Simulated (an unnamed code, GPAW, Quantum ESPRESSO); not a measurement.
# Simulated XPS, UPS and emission spectra of Li2O, part 6 of 9

Wanted: projected DOS of Li2O, weighted into photoemission and X-ray emission spectra, at several levels of theory.

unnamed code, Quantum ESPRESSO 7.5 and GPAW 26.7.0; DFT, PBE, plane-wave PAW, default files, scalar-relativistic (the session's first sound run).

So far. Step 3 (With PBEsol): At this level the gap is 4.84 eV on the path. Step 6 (Quantum ESPRESSO: self-consistent run): At this level the gap is 5.01 eV on the k-mesh of the self-consistent run, which can miss the band edges.

## 9. Quantum ESPRESSO: bands

Level of this step: DFT, PBE, plane waves, ultrasoft GBRV pseudopotentials, scalar-relativistic (Quantum ESPRESSO).

The bands are solved at chosen points on the fixed potential.

The input, bands.in:

```
&control
  calculation = 'bands'
  prefix = 'pes'
  outdir = './tmp'
  pseudo_dir = './pp'
  verbosity = 'high'
/
&system
  ibrav = 0
  nat = 3
  ntyp = 2
  ecutwfc = 40.0
  ecutrho = 200.0
  occupations = 'smearing'
  nbnd = 16
  smearing = 'fd'
  degauss = 0.00147
/
&electrons
  conv_thr = 3e-09
  mixing_beta = 0.5
  electron_maxstep = 120
  diago_full_acc = .true.
/
ATOMIC_SPECIES
O 15.9990 o_pbe_v1.2.uspp.F.UPF
Li 6.9400 li_pbe_v1.4.uspp.F.UPF
CELL_PARAMETERS angstrom
 0.000000000 2.305000000 2.305000000
 2.305000000 0.000000000 2.305000000
 2.305000000 2.305000000 0.000000000
ATOMIC_POSITIONS crystal
O 0.000000000 0.000000000 0.000000000
Li 0.750000000 0.750000000 0.750000000
Li 0.250000000 0.250000000 0.250000000
K_POINTS crystal
92
 0.00000000 0.00000000 0.00000000 1
 0.03333333 0.00000000 0.03333333 1
 0.06666667 0.00000000 0.06666667 1
 0.10000000 0.00000000 0.10000000 1
 0.13333333 0.00000000 0.13333333 1
 0.16666667 0.00000000 0.16666667 1
 ! [... 84 more points ...]
 0.50000000 0.01666667 0.51666667 1
 0.50000000 0.00000000 0.50000000 1
```

Command:

```sh
$ OMP_NUM_THREADS=1 mpirun -n 4 pw.x -nk 4 -in bands.in > bands.out
```

Log:

```text
[banner, memory and clock lines left out]
Program PWSCF v.7.5 starts

          URL

     Atomic positions and unit cell read from directory:
     ./tmp/pes.save/

     Message from routine setup:
     using ibrav=0 with symmetry is DISCOURAGED, use correct ibrav instead

     G-vector sticks info

     bravais-lattice index     =            0
     lattice parameter (alat)  =       6.1601  a.u.
     unit-cell volume          =     165.2873 (a.u.)^3
     number of atoms/cell      =            3
     number of atomic types    =            2
     number of electrons       =        12.00
     number of Kohn-Sham states=           16
     kinetic-energy cutoff     =      40.0000  Ry
     charge density cutoff     =     200.0000  Ry
     Exchange-correlation=  SLA  PW   PBX  PBC
                           (   1   4   3   4   0   0   0)

     celldm(1)=   6.160058  celldm(2)=   0.000000  celldm(3)=   0.000000
     celldm(4)=   0.000000  celldm(5)=   0.000000  celldm(6)=   0.000000

     crystal axes: (cart. coord. in units of alat)
               a(1) = (   0.000000   0.707107   0.707107 )
               a(2) = (   0.707107   0.000000   0.707107 )
               a(3) = (   0.707107   0.707107   0.000000 )

     reciprocal axes: (cart. coord. in units 2 pi/alat)
               b(1) = ( -0.707107  0.707107  0.707107 )
               b(2) = (  0.707107 -0.707107  0.707107 )
               b(3) = (  0.707107  0.707107 -0.707107 )

     PseudoPot. # 1 for O  read from file:
     ./pp/o_pbe_v1.2.uspp.F.UPF
     Pseudo is Ultrasoft + core correction, Zval =  6.0
     Generated by new atomic code, or converted to UPF format
     Using radial grid of  737 points,  5 beta functions with:
                l(1) =   0
                l(2) =   0
                l(3) =   1
                l(4) =   1
                l(5) =   2
     Q(r) pseudized with  8 coefficients,  rinner =    0.900   0.900   0.900
                                                       0.900   0.900

     PseudoPot. # 2 for Li read from file:
     ./pp/li_pbe_v1.4.uspp.F.UPF
     Pseudo is Ultrasoft, Zval =  3.0
     Generated by new atomic code, or converted to UPF format
     Using radial grid of  751 points,  5 beta functions with:
                l(1) =   0
                l(2) =   0
                l(3) =   0
                l(4) =   1
                l(5) =   1
     Q(r) pseudized with 10 coefficients,  rinner =    1.150   1.150   1.150

     atomic species   valence    mass     pseudopotential
     O                 6.00    15.99900     O ( 1.00)
     Li                3.00     6.94000     Li( 1.00)

     48 Sym. Ops., with inversion, found

                                    s                        frac. trans.

      isym =  1     identity

 cryst.   s( 1) = (     1          0          0      )
                  (     0          1          0      )
                  (     0          0          1      )

 cart.    s( 1) = (  1.0000000 -0.0000000  0.0000000 )
                  ( -0.0000000  1.0000000  0.0000000 )
                  ( -0.0000000  0.0000000  1.0000000 )

      isym =  2     180 deg rotation - cart. axis [0,0,1]

 cryst.   s( 2) = (     0          1         -1      )
                  (     1          0         -1      )
                  (     0          0         -1      )

 cart.    s( 2) = ( -1.0000000  0.0000000  0.0000000 )
                  (  0.0000000 -1.0000000  0.0000000 )
                  (  0.0000000 -0.0000000  1.0000000 )

      isym =  3     180 deg rotation - cart. axis [0,1,0]

 cryst.   s( 3) = (     0         -1          1      )
                  (     0         -1          0      )
                  (     1         -1          0      )

 cart.    s( 3) = ( -1.0000000 -0.0000000 -0.0000000 )
                  (  0.0000000  1.0000000 -0.0000000 )
                  (  0.0000000  0.0000000 -1.0000000 )

      isym =  4     180 deg rotation - cart. axis [1,0,0]

 cryst.   s( 4) = (    -1          0          0      )
                  (    -1          0          1      )
                  (    -1          1          0      )

 cart.    s( 4) = (  1.0000000  0.0000000 -0.0000000 )
                  ( -0.0000000 -1.0000000 -0.0000000 )
                  ( -0.0000000 -0.0000000 -1.0000000 )

      isym =  5     180 deg rotation - cart. axis [1,1,0]

 cryst.   s( 5) = (    -1          0          1      )
[...]
cart.    s( 5) = ( -0.0000000  1.0000000 -0.0000000 )
[...]
isym =  6     180 deg rotation - cart. axis [1,-1,0]

 cryst.   s( 6) = (     0         -1          0      )
[...]
cart.    s( 6) = (  0.0000000 -1.0000000 -0.0000000 )
[...]
isym =  7      90 deg rotation - cart. axis [0,0,-1]

 cryst.   s( 7) = (     0          1          0      )
[...]
cart.    s( 7) = (  0.0000000  1.0000000  0.0000000 )
[...]
isym =  8      90 deg rotation - cart. axis [0,0,1]

 cryst.   s( 8) = (     1          0         -1      )
[...]
cart.    s( 8) = ( -0.0000000 -1.0000000  0.0000000 )
[...]
isym =  9     180 deg rotation - cart. axis [1,0,1]

 cryst.   s( 9) = (    -1          1          0      )
[...]
cart.    s( 9) = (  0.0000000  0.0000000  1.0000000 )
[...]
isym = 10     180 deg rotation - cart. axis [-1,0,1]

 cryst.   s(10) = (     0          0         -1      )
[...]
cart.    s(10) = ( -0.0000000  0.0000000 -1.0000000 )
[...]
isym = 11      90 deg rotation - cart. axis [0,1,0]

 cryst.   s(11) = (     0          0          1      )
[...]
cart.    s(11) = ( -0.0000000 -0.0000000  1.0000000 )
[...]
isym = 12      90 deg rotation - cart. axis [0,-1,0]

 cryst.   s(12) = (     1         -1          0      )
[...]
cart.    s(12) = (  0.0000000 -0.0000000 -1.0000000 )
[...]
isym = 13     180 deg rotation - cart. axis [0,1,1]

 cryst.   s(13) = (     1          0          0      )
[...]
cart.    s(13) = ( -1.0000000  0.0000000 -0.0000000 )
[...]
isym = 14     180 deg rotation - cart. axis [0,1,-1]

 cryst.   s(14) = (    -1          0          0      )
[...]
cart.    s(14) = ( -1.0000000 -0.0000000  0.0000000 )
[...]
isym = 15      90 deg rotation - cart. axis [-1,0,0]

 cryst.   s(15) = (     0         -1          1      )
[...]
cart.    s(15) = (  1.0000000 -0.0000000 -0.0000000 )
[...]
k(   92) = (   0.5000000   0.0000000   0.5000000), wk =   0.0217391

     Dense  grid:     7823 G-vectors     FFT dimensions: (  27,  27,  27)

     Smooth grid:     5673 G-vectors     FFT dimensions: (  25,  25,  25)

     Check: negative core charge=   -0.000003

     The potential is recalculated from file :
     ./tmp/pes.save/charge-density

     Starting wfcs are   14 randomized atomic wfcs +    2 random wfcs

     Band Structure Calculation
     Davidson diagonalization with overlap

     Computing kpt #:     1  of    23 on this pool

     Computing kpt #:     2  of    23 on this pool

     Computing kpt #:     3  of    23 on this pool

     Computing kpt #:     4  of    23 on this pool

     Computing kpt #:     5  of    23 on this pool

     Computing kpt #:     6  of    23 on this pool

     Computing kpt #:     7  of    23 on this pool

     Computing kpt #:     8  of    23 on this pool

     Computing kpt #:     9  of    23 on this pool

     Computing kpt #:    10  of    23 on this pool

     Computing kpt #:    11  of    23 on this pool

     Computing kpt #:    12  of    23 on this pool

     Computing kpt #:    13  of    23 on this pool

     Computing kpt #:    14  of    23 on this pool

     Computing kpt #:    15  of    23 on this pool

     Computing kpt #:    16  of    23 on this pool

     Computing kpt #:    17  of    23 on this pool

     Computing kpt #:    18  of    23 on this pool

     Computing kpt #:    19  of    23 on this pool

     Computing kpt #:    20  of    23 on this pool

     Computing kpt #:    21  of    23 on this pool

     Computing kpt #:    22  of    23 on this pool

     Computing kpt #:    23  of    23 on this pool

     ethr =  2.50E-11,  avg # of iterations = 31.2

     End of band structure calculation

          k = 0.0000 0.0000 0.0000 (   725 PWs)   bands (ev):

   -40.1071 -39.7707 -12.5831   2.8269   2.8269   2.8269   8.1527  14.8151
    14.8151  14.8151  21.9123  21.9123  21.9123  24.2699  24.2699  30.6812

          k = 0.0000 0.0471-0.0000 (   725 PWs)   bands (ev):

   -40.1057 -39.7718 -12.5802   2.7934   2.8094   2.8094   8.1951  14.8253
    14.8253  14.8471  21.4011  21.9882  21.9882  24.3012  24.7916  30.2996

          k = 0.0000 0.0943-0.0000 (   717 PWs)   bands (ev):

   -40.1014 -39.7749 -12.5716   2.6981   2.7579   2.7579   8.3139  14.8567
    14.8567  14.9427  20.4544  22.2131  22.2131  24.3949  25.7052  30.0656

          k =-0.0000 0.1414 0.0000 (   701 PWs)   bands (ev):

   -40.0946 -39.7798 -12.5577   2.5554   2.6757   2.6757   8.4856  14.9108
    14.9108  15.1001  19.4873  22.5782  22.5782  24.5512  26.3814  30.2632

          k =-0.0000 0.1886 0.0000 (   697 PWs)   bands (ev):

   -40.0854 -39.7865 -12.5391   2.3830   2.5679   2.5679   8.6768  14.9890
    14.9890  15.3161  18.6098  23.0698  23.0698  24.7698  26.5341  30.4375

          k = 0.0000 0.2357-0.0000 (   693 PWs)   bands (ev):

   -40.0743 -39.7945 -12.5166   2.1977   2.4406   2.4406   8.8495  15.0924
    15.0924  15.5861  17.8709  23.6683  23.6683  25.0510  26.2976  30.2734

          k =-0.0000 0.2828 0.0000 (   693 PWs)   bands (ev):

   -40.0618 -39.8036 -12.4912   2.0133   2.3008   2.3008   8.9661  15.2202
    15.2202  15.9041  17.3035  24.3457  24.3457  25.3946  25.8919  30.1075

          k =-0.0000 0.3300 0.0000 (   713 PWs)   bands (ev):

   -40.0483 -39.8133 -12.4640   1.8402   2.1553   2.1553   8.9978  15.3699
    15.3699  16.2617  16.9279  25.0585  25.0585  25.4272  25.8006  29.9804

          k = 0.0000 0.3771-0.0000 (   713 PWs)   bands (ev):

[...]
k = 0.0000 0.4243-0.0000 (   709 PWs)   bands (ev):

[...]
k = 0.0000 0.4714-0.0000 (   717 PWs)   bands (ev):

[...]
k =-0.0000 0.5185 0.0000 (   701 PWs)   bands (ev):

[...]
k =-0.0000 0.5657 0.0000 (   700 PWs)   bands (ev):

[...]
k =-0.0000 0.6128 0.0000 (   708 PWs)   bands (ev):

[...]
k = 0.0000 0.6600-0.0000 (   708 PWs)   bands (ev):

[...]
k = 0.0000 0.7071 0.0000 (   692 PWs)   bands (ev):

[...]
k = 0.0118 0.7071 0.0118 (   704 PWs)   bands (ev):

[...]
k = 0.0236 0.7071 0.0236 (   708 PWs)   bands (ev):

[...]
k = 0.0354 0.7071 0.0354 (   712 PWs)   bands (ev):

[...]
k = 0.0471 0.7071 0.0471 (   712 PWs)   bands (ev):

[...]
k = 0.0589 0.7071 0.0589 (   712 PWs)   bands (ev):

[...]
k = 0.0707 0.7071 0.0707 (   712 PWs)   bands (ev):

[...]
k = 0.0825 0.7071 0.0825 (   712 PWs)   bands (ev):

[...]
k = 0.0943 0.7071 0.0943 (   710 PWs)   bands (ev):

[...]
k = 0.1061 0.7071 0.1061 (   706 PWs)   bands (ev):

[...]
k = 0.1179 0.7071 0.1179 (   704 PWs)   bands (ev):

[...]
k = 0.1296 0.7071 0.1296 (   710 PWs)   bands (ev):

[...]
k = 0.1414 0.7071 0.1414 (   710 PWs)   bands (ev):

[...]
k = 0.1532 0.7071 0.1532 (   710 PWs)   bands (ev):

[...]
k = 0.1650 0.7071 0.1650 (   710 PWs)   bands (ev):

[...]
k = 0.4596 0.4596-0.0000 (   708 PWs)   bands (ev):

[...]
k = 0.4243 0.4243-0.0000 (   704 PWs)   bands (ev):

[...]
k = 0.2121 0.2121-0.0000 (   698 PWs)   bands (ev):

[...]
k = 0.1061 0.1061-0.0000 (   707 PWs)   bands (ev):

[...]
k = 0.3536 0.6835 0.0236 (   706 PWs)   bands (ev):

[...]
k = 0.3536 0.7071 0.0000 (   700 PWs)   bands (ev):

[...]
k = 0.3300 0.7071 0.0000 (   704 PWs)   bands (ev):

[...]
k = 0.3064 0.7071 0.0000 (   712 PWs)   bands (ev):

[...]
k = 0.2828 0.7071 0.0000 (   712 PWs)   bands (ev):

[...]
k = 0.2593 0.7071 0.0000 (   712 PWs)   bands (ev):

[...]
k = 0.2357 0.7071-0.0000 (   708 PWs)   bands (ev):

   -39.9479 -39.8930 -12.3073   1.0951   1.2778   1.3843   9.3022  14.2348
    16.7195  17.3155  19.7409  22.9037  24.9321  26.9304  28.9597  29.3224

          k = 0.2121 0.7071-0.0000 (   712 PWs)   bands (ev):

   -39.9527 -39.8882 -12.3085   1.1349   1.2681   1.3933   9.0758  14.5353
    16.6693  17.3704  19.5363  23.3153  24.6326  26.8321  29.3032  29.5205

          k = 0.1886 0.7071-0.0000 (   712 PWs)   bands (ev):

   -39.9571 -39.8837 -12.3099   1.1785   1.2592   1.4015   8.8525  14.8425
    16.6229  17.4217  19.3532  23.7375  24.3377  26.7388  29.6428  29.7259

          k = 0.1650 0.7071 0.0000 (   710 PWs)   bands (ev):

   -39.9611 -39.8796 -12.3112   1.2243   1.2510   1.4090   8.6399  15.1468
    16.5809  17.4688  19.1918  24.0529  24.1663  26.6532  29.9329  29.9683

          k = 0.1414 0.7071 0.0000 (   716 PWs)   bands (ev):

[... further rows ...]
```

Numbers from this step:

```
gap on the path              : 5.014 eV
least direct gap on the path : 5.326 eV
```

The electronic bands at the labelled points (eV, zero at the valence-band maximum; v1 is the highest filled band, c1 the lowest empty one):

```tsv
point	v3	v2	v1	c1
Γ	0.00	0.00	0.00	5.33
X	-1.60	-1.39	-1.39	5.01
U	-2.03	-1.52	-1.09	6.59
jump to K	-2.03	-1.52	-1.09	6.59
Γ	0.00	0.00	0.00	5.33
L	-2.78	-0.45	-0.45	9.26
W	-1.83	-1.50	-1.50	7.21
X	-1.60	-1.39	-1.39	5.01
```

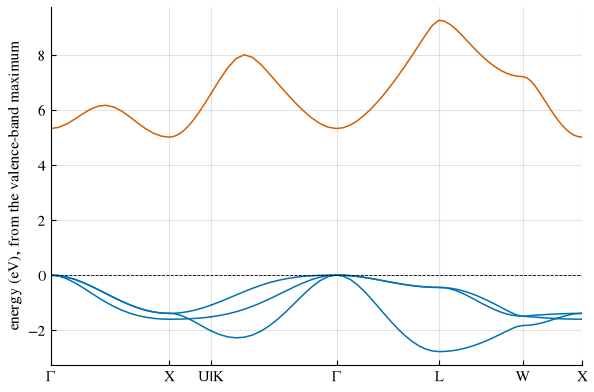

Electronic bands along the path; lines of filled and empty bands in two colours.

The path shows an indirect gap of 5.01 eV (valence top at Γ, conduction bottom at X). The least direct gap is 5.33 eV.

(Continued in part 7 of 9.)

[Logs are printed without paths, hosts, clocks, repeated set-up lines and the standing remarks that a program may print on its own settings, such as how far it seeks lower states.]

[Hosts, paths, dates, database ids (printed as entryN), source tags and the programs' standing remarks are cut or masked in the printed files.]

[Maps of the electrostatic potential energy from the unnamed code leave out the sawtooth potential of an applied field or a dipole correction, so their vacuum need not be flat; work functions include it.]

[Peak lists hold at most the 14 tallest peaks of each spectrum; further lines can be left out.]
